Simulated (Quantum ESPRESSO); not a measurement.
# Vibrational spectrum of crystalline GaP

GaP, cubic, space group F4̄3m (No. 216), with a = 5.391 Å. The phonons were computed with LDA in Quantum ESPRESSO by density-functional perturbation theory on 4 × 4 × 4 wavevectors (a plane-wave cutoff of 680 eV and 8 × 8 × 8 k-points), at the computed lattice constants.

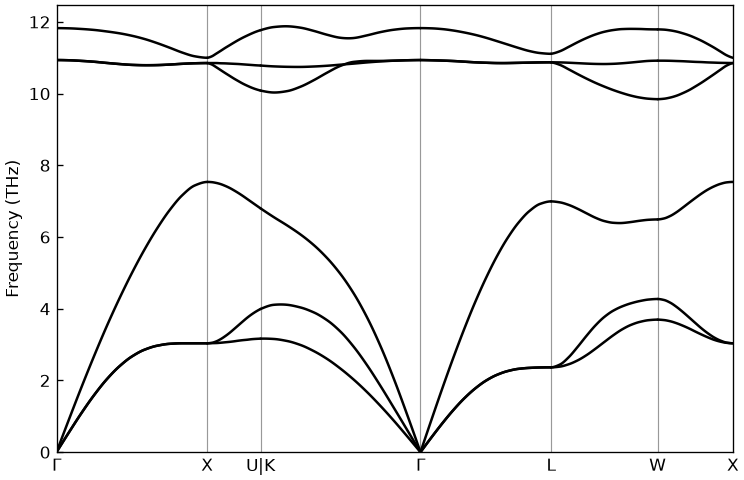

Six branches are drawn, three for each of the two atoms of the primitive cell. Between 7.54 and 9.85 THz there are no modes; this gap parts the acoustic from the optical branches on these lines. The slopes of the acoustic branches next to Γ give speeds of sound towards X of 3.6 km/s for the two transverse waves and 6.0 km/s for the longitudinal one. Along Γ–X, for example, the two lowest branches coincide: they are the transverse acoustic pair, which reaches 3.04 THz at X.

Wall times in the study that this comes from, which may hold more runs than are used here (LDA, GaP, 2 atoms, k-mesh 8×8×8, cutoff 50 Ry), on shared hosts:

| program | run | q-mesh | hardware | wall time |
| --- | --- | --- | --- | --- |
| Quantum ESPRESSO's pw.x | SCF | – | 4 MPI ranks of Arm Neoverse V1 | 5.5 s |
| Quantum ESPRESSO's ph.x | phonons by linear response | 4×4×4 | 4 MPI ranks of Arm Neoverse V1 | 43 min |
| Quantum ESPRESSO's matdyn.x | phonon dispersion | 4×4×4 | 1 thread of Arm Neoverse V1 | 0.47 s |

Each time is that of one step. Some steps read the files of earlier runs, which need not all be listed here.

[This study's Quantum ESPRESSO runs used version 7.5.]
